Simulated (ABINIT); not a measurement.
# BP (P6_3mc): G0W0 in ABINIT against the screening cutoff in the self-energy

How does the gap of BP (P6_3mc) converge in the screening cutoff in the self-energy?

Main program and level: ABINIT 10.8.3; LDA and many-body steps on it, plane waves.

### 1. Set-up

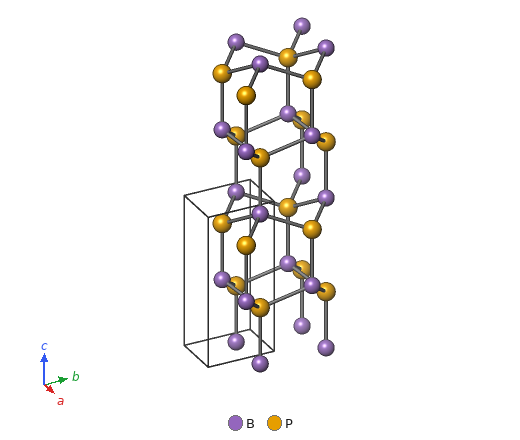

The cell as given, slightly off an axis (boron purple, phosphorus orange). 2×2×2 cells are drawn. Some periodic images of atoms are drawn too.

The cell and positions are those that the Materials Project relaxed with its own functionals (PBE, PBE+U or r2SCAN), kept fixed. This is not the form that BP usually takes at ambient conditions.

### 2. Screening, 3×3×2 mesh, 113 bands, screening to 176.9 eV

This step: ABINIT 10.8.3; RPA screening on LDA, plane waves, norm-conserving pseudopotentials.

The RPA dielectric matrix is built and inverted for each q.

Input file run.abi:

```
acell 3*1.0 Angstrom
rprim 
  3.188315636131 0.000000000018 0.000000000000
  -1.594157818081 2.761162336164 0.000000000000
  0.000000000000 0.000000000000 5.290073530000
ntypat 2
znucl 5 15
natom 4
typat 1 1 2 2
xred 
  0.666666666667 0.333333333333 0.500407340000
  0.333333333333 0.666666666667 0.000407340000
  0.666666666667 0.333333333333 0.874592660000
  0.333333333333 0.666666666667 0.374592660000
pp_dirpath "pseudos"
pseudos "B.upf, P.upf"
ecut 34
ngkpt 3 3 2
nshiftk 1
shiftk 0 0 0
kptopt 1
chksymbreak 0
istwfk *1
occopt 1
irdwfk 1
optdriver 3
nband 113
ecuteps 6.5
inclvkb 2
awtr 1
symchi 1
indata_prefix "in"
outdata_prefix "out"
tmpdata_prefix "tmp"
```

On the command line:

```
$ OMP_NUM_THREADS=1 mpirun -n 4 abinit run.abi > log
```

The log of the run:

```text
.Version 10.8.3 of ABINIT. v10.8.2 released Aug 2026.

 Symmetries : space group P6_3 m c (#186); Bravais hP (primitive hexag.)
[... echo of the input left out ...]
== DATASET  1 ==================================================================
-   mpi_nproc: 4, omp_nthreads: 1 (-1 if OMP is not activated)

--- !DatasetInfo
iteration_state: {dtset: 1, }
dimensions: {natom: 4, nkpt: 6, mband: 113, nsppol: 1, nspinor: 1, nspden: 1, mpw: 2994, }
cutoff_energies: {ecut:  34.0, pawecutdg:  -1.0, }
electrons: {nelect:   1.60000000E+01, charge:   0.00000000E+00, occopt:   1.00000000E+00, tsmear:   1.00000000E-02, }

 SCREENING: Calculation of the susceptibility and dielectric matrices

 Based on a program developped by R.W. Godby, V. Olevano, G. Onida, and L. Reining.
 Incorporated in ABINIT by V. Olevano, G.-M. Rignanese, and M. Torrent.
.Using double precision arithmetic ; gwpc =  8

[... cell and pseudopotentials left out ...]
--------------------------------------------------------------------------------

 ==== K-mesh for the wavefunctions ====
 Number of points in the irreducible wedge :     6
[... list of points left out ...]
 Together with 12 symmetry operations and time-reversal symmetry
 yields    18 points in the full Brillouin Zone.

 ==== Q-mesh for the screening function ====
 Number of points in the irreducible wedge :     6
[... list of points left out ...]
 Together with 12 symmetry operations and time-reversal symmetry
 yields    18 points in the full Brillouin Zone.

 setmesh: FFT mesh size selected  =    20x   20x   40
          total number of points  =        16000

 vcoul_init : cutoff-mode = AUXILIARY_FUNCTION
 q-points for optical limit:   1
     1)      0.000010    0.000020    0.000030

- screening: taking advantage of time-reversal symmetry
- Maximum band index for partially occupied states nbvw = 8
- Remaining bands to be divided among processors   nbcw = 105
- Number of bands treated by each node ~26

 Number of electrons calculated from density =   16.0000; Expected =   16.0000
 average of density, n =  0.050911
 r_s =    1.6738
 omega_plasma =   21.7651 [eV]

 calculating chi0 at frequencies [eV] :
  1    0.000000E+00    0.000000E+00
  2    0.000000E+00    2.176506E+01

--------------------------------------------------------------------------------
  q-point number  1        q = ( 0.000000, 0.000000, 0.000000) [r.l.u.]
--------------------------------------------------------------------------------
[... chi0 elements left out ...]
 For q-point:  0.000010 0.000020 0.000030
  dielectric constant =  12.9382
  dielectric constant without local fields =  14.2889

  Average fulfillment of the sum rule on Im[epsilon] for q-point    1 :     85.11  [%]
[... wings left out ...]
  q-point number  2        q = ( 0.333333, 0.000000, 0.000000) [r.l.u.]
--------------------------------------------------------------------------------
[... chi0 elements left out ...]
  Average fulfillment of the sum rule on Im[epsilon] for q-point    2 :     87.77  [%]

 [... 4 further q-points ...]
```

It took 7.4 s on 4 MPI ranks of Arm Neoverse V2, shared host; peak memory 0.51 GiB; 29 s of CPU time.

Numbers from this step:

```
ε∞ with local fields, on this mesh, along the program's q direction : 12.94
the same without local fields                                       : 14.29
plasma frequency                                                    : 21.77 eV
plane waves in the screening matrix                                 : 245
```

Local fields lower ε∞ by 9 %. On a Γ-centred mesh this coarse the value itself is usually too large, while a short band sum pulls it down.

### 3. 0.7 Ha

This step: G0W0 on LDA, plane waves, norm-conserving pseudopotentials.

Changes to run.abi since step 2:

```diff
@@ -25,8 +25,17 @@
 irdwfk 1
-optdriver 3
+optdriver 4
 nband 113
-ecuteps 6.5
-inclvkb 2
-awtr 1
-symchi 1
+gwcalctyp 0
+ecutsigx 34
+symsigma 1
+nkptgw 2
+kptgw 
+  0.0000000000 0.0000000000 0.0000000000
+  0.3333333333 0.3333333333 0.0000000000
+bdgw 
+  7 10
+  6 11
+ecuteps 0.7
+irdscr 1
+ppmodel 1
 indata_prefix "in"
```

The log of the run:

```text
.Version 10.8.3 of ABINIT. v10.8.2 released Aug 2026.

 Symmetries : space group P6_3 m c (#186); Bravais hP (primitive hexag.)
[... echo of the input left out ...]
== DATASET  1 ==================================================================
-   mpi_nproc: 4, omp_nthreads: 1 (-1 if OMP is not activated)

--- !DatasetInfo
iteration_state: {dtset: 1, }
dimensions: {natom: 4, nkpt: 6, mband: 113, nsppol: 1, nspinor: 1, nspden: 1, mpw: 2994, }
cutoff_energies: {ecut:  34.0, pawecutdg:  -1.0, }
electrons: {nelect:   1.60000000E+01, charge:   0.00000000E+00, occopt:   1.00000000E+00, tsmear:   1.00000000E-02, }

 SIGMA: Calculation of the GW corrections

 Based on a program developped by R.W. Godby, V. Olevano, G. Onida, and L. Reining.
 Incorporated in ABINIT by V. Olevano, G.-M. Rignanese, and M. Torrent.
.Using double precision arithmetic ; gwpc =  8

[... cell and pseudopotentials left out ...]
--------------------------------------------------------------------------------

 ==== K-mesh for the wavefunctions ====
 Number of points in the irreducible wedge :     6
[... list of points left out ...]
 Together with 12 symmetry operations and time-reversal symmetry
 yields    18 points in the full Brillouin Zone.

 ==== Q-mesh for screening function ====
 Number of points in the irreducible wedge :     6
[... list of points left out ...]
 Together with 12 symmetry operations and time-reversal symmetry
 yields    18 points in the full Brillouin Zone.

 vcoul_init : cutoff-mode = AUXILIARY_FUNCTION
 q-points for optical limit:   1
     1)      0.000010    0.000020    0.000030
 setmesh: FFT mesh size selected  =    27x   27x   54
          total number of points  =        39366

 Number of electrons calculated from density =   16.0000; Expected =   16.0000
 average of density, n =  0.050911
 r_s =    1.6738
 omega_plasma =   21.7651 [eV]

 === KS Band Gaps ===
  >>>> For spin  1
   Minimum direct gap =   2.7295 [eV], located at k-point      :   0.0000  0.0000  0.0000
   Fundamental gap    =   0.9250 [eV], Top of valence bands at :   0.0000  0.0000  0.0000
                                       Bottom of conduction at :   0.3333  0.3333  0.0000
 SIGMA fundamental parameters:
 PLASMON POLE MODEL  1
 number of plane-waves for SigmaX                 2973
 number of plane-waves for SigmaC and W              3
 number of plane-waves for wavefunctions          2973
 number of bands                                   113
 number of independent spin polarizations            1
 number of spinorial components                      1
 number of k-points in IBZ                           6
 number of q-points in IBZ                           6
 number of symmetry operations                      12
 number of k-points in BZ                           18
 number of q-points in BZ                           18
 number of frequencies for dSigma/dE                 9
 frequency step for dSigma/dE [eV]                0.25
 number of omega for Sigma on real axis              0
 max omega for Sigma on real axis  [eV]           0.00
 zcut for avoiding poles [eV]                     0.10

 EPSILON^-1 parameters (SCR file):
 dimension of the eps^-1 matrix on file            245
 dimension of the eps^-1 matrix used                 3
 number of plane-waves for wavefunctions          2973
 number of bands                                   113
 number of q-points in IBZ                           6
 number of frequencies                               2
 number of real frequencies                          1
 number of imag frequencies                          1

 matrix elements of self-energy operator (all in [eV])

 Perturbative Calculation

--- !SelfEnergy_ee
iteration_state: {dtset: 1, }
kpoint     : [   0.000,    0.000,    0.000, ]
spin       : 1
KS_gap     :    2.730
QP_gap     :    3.815
Delta_QP_KS:    1.086
data: !SigmaeeData |
     Band     E0 <VxcDFT>   SigX SigC(E0)      Z dSigC/dE  Sig(E)    E-E0       E
        7   7.603 -13.385 -15.355   2.483   0.853  -0.172 -12.947   0.438   8.041
        8   7.603 -13.385 -15.355   2.483   0.853  -0.172 -12.947   0.438   8.041
        9  10.332 -11.841  -6.800  -3.246   0.849  -0.178 -10.317   1.523  11.856
       10  10.332 -11.841  -6.800  -3.246   0.849  -0.178 -10.317   1.523  11.856

--- !SelfEnergy_ee
iteration_state: {dtset: 1, }
kpoint     : [   0.333,    0.333,    0.000, ]
spin       : 1
KS_gap     :    5.738
QP_gap     :    7.043
Delta_QP_KS:    1.304
data: !SigmaeeData |
     Band     E0 <VxcDFT>   SigX SigC(E0)      Z dSigC/dE  Sig(E)    E-E0       E
        6   2.580 -12.132 -15.354   3.192   0.837  -0.194 -12.158  -0.025   2.554
        7   2.580 -12.132 -15.354   3.192   0.837  -0.194 -12.158  -0.025   2.554
        8   2.790 -12.129 -15.324   3.200   0.842  -0.187 -12.125   0.004   2.794
        9   8.528 -10.277  -5.701  -3.047   0.856  -0.169  -8.968   1.309   9.837
       10  14.875 -12.471  -5.829  -3.781   0.840  -0.191 -10.069   2.402  17.277
       11  14.875 -12.471  -5.829  -3.781   0.840  -0.191 -10.069   2.402  17.277

== END DATASET(S) ==============================================================
================================================================================

 -outvars: echo values of variables after computation  --------
           etotal      0.0000000000E+00
            nband         113
             nkpt           6
          spgroup         186
 [... the other variables as echoed above ...]

 Calculation completed.
```

It took 2.3 s on 4 MPI ranks; peak memory 0.09 GiB; 8.5 s of CPU time.

This step gave:

```yaml
g0w0_gap_on_the_points_computed: 1.796 eV
starting_gap_on_the_mesh: 0.9250 eV
k_of_the_valence_top: 0, 0, 0
k_of_the_conduction_bottom: 0.3333, 0.3333, 0
z_at_the_valence_top: 0.853
z_at_the_conduction_bottom: 0.856
least_direct_g0w0_gap_on_the_computed_points: 3.815 eV
```

### 4. 1.3 Ha

Changes to run.abi since step 3:

```diff
@@ -37,3 +37,3 @@
   6 11
-ecuteps 0.7
+ecuteps 1.3
 irdscr 1
```

The log of the run:

```text
.Version 10.8.3 of ABINIT. v10.8.2 released Aug 2026.

 Symmetries : space group P6_3 m c (#186); Bravais hP (primitive hexag.)
[... echo of the input left out ...]
== DATASET  1 ==================================================================
-   mpi_nproc: 4, omp_nthreads: 1 (-1 if OMP is not activated)

--- !DatasetInfo
iteration_state: {dtset: 1, }
dimensions: {natom: 4, nkpt: 6, mband: 113, nsppol: 1, nspinor: 1, nspden: 1, mpw: 2994, }
cutoff_energies: {ecut:  34.0, pawecutdg:  -1.0, }
electrons: {nelect:   1.60000000E+01, charge:   0.00000000E+00, occopt:   1.00000000E+00, tsmear:   1.00000000E-02, }

 SIGMA: Calculation of the GW corrections

 Based on a program developped by R.W. Godby, V. Olevano, G. Onida, and L. Reining.
 Incorporated in ABINIT by V. Olevano, G.-M. Rignanese, and M. Torrent.
.Using double precision arithmetic ; gwpc =  8

[... cell and pseudopotentials left out ...]
--------------------------------------------------------------------------------

 ==== K-mesh for the wavefunctions ====
 Number of points in the irreducible wedge :     6
[... list of points left out ...]
 Together with 12 symmetry operations and time-reversal symmetry
 yields    18 points in the full Brillouin Zone.

 ==== Q-mesh for screening function ====
 Number of points in the irreducible wedge :     6
[... list of points left out ...]
 Together with 12 symmetry operations and time-reversal symmetry
 yields    18 points in the full Brillouin Zone.

 vcoul_init : cutoff-mode = AUXILIARY_FUNCTION
 q-points for optical limit:   1
     1)      0.000010    0.000020    0.000030
 setmesh: FFT mesh size selected  =    27x   27x   54
          total number of points  =        39366

 Number of electrons calculated from density =   16.0000; Expected =   16.0000
[...]
number of omega for Sigma on real axis              0
 max omega for Sigma on real axis  [eV]           0.00
 zcut for avoiding poles [eV]                     0.10

 EPSILON^-1 parameters (SCR file):
 dimension of the eps^-1 matrix on file            245
 dimension of the eps^-1 matrix used                23
 number of plane-waves for wavefunctions          2973
 number of bands                                   113
 number of q-points in IBZ                           6
 number of frequencies                               2
 number of real frequencies                          1
 number of imag frequencies                          1

 matrix elements of self-energy operator (all in [eV])

 Perturbative Calculation

--- !SelfEnergy_ee
iteration_state: {dtset: 1, }
kpoint     : [   0.000,    0.000,    0.000, ]
spin       : 1
KS_gap     :    2.730
QP_gap     :    3.455
Delta_QP_KS:    0.725
data: !SigmaeeData |
     Band     E0 <VxcDFT>   SigX SigC(E0)      Z dSigC/dE  Sig(E)    E-E0       E
        7   7.603 -13.385 -15.355   2.185   0.812  -0.231 -13.210   0.175   7.778
        8   7.603 -13.385 -15.355   2.185   0.812  -0.231 -13.210   0.175   7.778
        9  10.332 -11.841  -6.800  -3.930   0.811  -0.233 -10.941   0.900  11.232
[...]
--- !SelfEnergy_ee
iteration_state: {dtset: 1, }
kpoint     : [   0.333,    0.333,    0.000, ]
spin       : 1
KS_gap     :    5.738
QP_gap     :    6.501
Delta_QP_KS:    0.763
data: !SigmaeeData |
     Band     E0 <VxcDFT>   SigX SigC(E0)      Z dSigC/dE  Sig(E)    E-E0       E
[...]
10  14.875 -12.471  -5.829  -5.242   0.791  -0.264 -11.364   1.107  15.983
       11  14.875 -12.471  -5.829  -5.242   0.791  -0.264 -11.364   1.107  15.983

== END DATASET(S) ==============================================================
================================================================================

 -outvars: echo values of variables after computation  --------
           etotal      0.0000000000E+00
            nband         113
             nkpt           6
          spgroup         186
 [... the other variables as echoed above ...]

 Calculation completed.
```

Elapsed: 2.3 s, on 4 MPI ranks; peak memory 0.09 GiB; 8.5 s of CPU time.

This step gave:

| Quantity | Value |
| --- | --- |
| G0W0 gap on the points computed | 1.359 eV |
| starting gap on the mesh | 0.9250 eV |
| k of the valence top | 0, 0, 0 |
| k of the conduction bottom | 0.3333, 0.3333, 0 |
| Z at the valence top | 0.812 |
| Z at the conduction bottom | 0.823 |
| least direct G0W0 gap on the computed points | 3.454 eV |

### 5. 2.3 Ha

The self-energy is evaluated for the states that the input lists, and the levels follow from it, in one-shot runs by the linearised quasiparticle equation.

Changes to run.abi since step 4:

```diff
@@ -37,3 +37,3 @@
   6 11
-ecuteps 1.3
+ecuteps 2.3
 irdscr 1
```

The log of the run:

```text
.Version 10.8.3 of ABINIT. v10.8.2 released Aug 2026.

 Symmetries : space group P6_3 m c (#186); Bravais hP (primitive hexag.)
[... echo of the input left out ...]
== DATASET  1 ==================================================================
-   mpi_nproc: 4, omp_nthreads: 1 (-1 if OMP is not activated)

--- !DatasetInfo
iteration_state: {dtset: 1, }
dimensions: {natom: 4, nkpt: 6, mband: 113, nsppol: 1, nspinor: 1, nspden: 1, mpw: 2994, }
cutoff_energies: {ecut:  34.0, pawecutdg:  -1.0, }
[...]
Band     E0 <VxcDFT>   SigX SigC(E0)      Z dSigC/dE  Sig(E)    E-E0       E
[...]
10  14.875 -12.471  -5.829  -5.456   0.783  -0.278 -11.543   0.928  15.803
       11  14.875 -12.471  -5.829  -5.456   0.783  -0.278 -11.543   0.928  15.803

== END DATASET(S) ==============================================================
================================================================================

 -outvars: echo values of variables after computation  --------
           etotal      0.0000000000E+00
            nband         113
             nkpt           6
          spgroup         186
 [... the other variables as echoed above ...]

 Calculation completed.
```

Wall time 2.6 s (4 MPI ranks); peak memory 0.1 GiB; 9.9 s of CPU time.

Numbers from this step:

| Property | Result |
| --- | --- |
| G0W0 gap on the points computed | 1.418 eV |
| starting gap on the mesh | 0.9250 eV |
| k of the valence top | 0, 0, 0 |
| k of the conduction bottom | 0.3333, 0.3333, 0 |
| least direct G0W0 gap on the computed points | 3.388 eV |

The gap on the mesh goes from 0.92 eV to 1.42 eV, a correction of +0.49 eV.

### 6. 3.2 Ha

Changes to run.abi since step 5:

```diff
@@ -37,3 +37,3 @@
   6 11
-ecuteps 2.3
+ecuteps 3.2
 irdscr 1
```

The log of the run:

```text
.Version 10.8.3 of ABINIT. v10.8.2 released Aug 2026.

 Symmetries : space group P6_3 m c (#186); Bravais hP (primitive hexag.)
[... echo of the input left out ...]
== DATASET  1 ==================================================================
-   mpi_nproc: 4, omp_nthreads: 1 (-1 if OMP is not activated)

--- !DatasetInfo
iteration_state: {dtset: 1, }
dimensions: {natom: 4, nkpt: 6, mband: 113, nsppol: 1, nspinor: 1, nspden: 1, mpw: 2994, }
cutoff_energies: {ecut:  34.0, pawecutdg:  -1.0, }
[...]
Band     E0 <VxcDFT>   SigX SigC(E0)      Z dSigC/dE  Sig(E)    E-E0       E
[...]
10  14.875 -12.471  -5.829  -5.735   0.775  -0.291 -11.768   0.703  15.578
       11  14.875 -12.471  -5.829  -5.735   0.775  -0.291 -11.768   0.703  15.578

== END DATASET(S) ==============================================================
================================================================================

 -outvars: echo values of variables after computation  --------
           etotal      0.0000000000E+00
            nband         113
             nkpt           6
          spgroup         186
 [... the other variables as echoed above ...]

 Calculation completed.
```

It took 3.2 s on 4 MPI ranks; peak memory 0.43 GiB; 12 s of CPU time.

Numbers from this step:

- G0W0 gap on the points computed: 1.620 eV
- starting gap on the mesh: 0.9250 eV
- k of the valence top: 0, 0, 0
- k of the conduction bottom: 0.3333, 0.3333, 0
- least direct G0W0 gap on the computed points: 3.518 eV

Against the run before, the gap moves by +0.202 eV.

[end of part 1 of 2]

[Paths, hosts, dates, memory and timing lines, banners, echoed tables and standing remarks are left out of the program output.]

[Logs are printed without paths, hosts, clocks, repeated set-up lines and the standing remarks that a program may print on its own settings, such as how far it seeks lower states.]

[Runs of the session that timed out or met a known fault of the program may be left out.]

[Hosts, paths, dates, database ids (printed as entryN), source tags and the programs' standing remarks are cut or masked in the printed files.]

[G0W0 gaps are taken among the corrected bands and points alone; a level outside them can change the order at an edge.]

[Where the unnamed code stands beside ABINIT at settings called matched, ABINIT's density can come from a denser mesh and the files from another edition; pairs whose starting gaps differed by over 0.03 eV were left out, so agreement reads better than it is.]
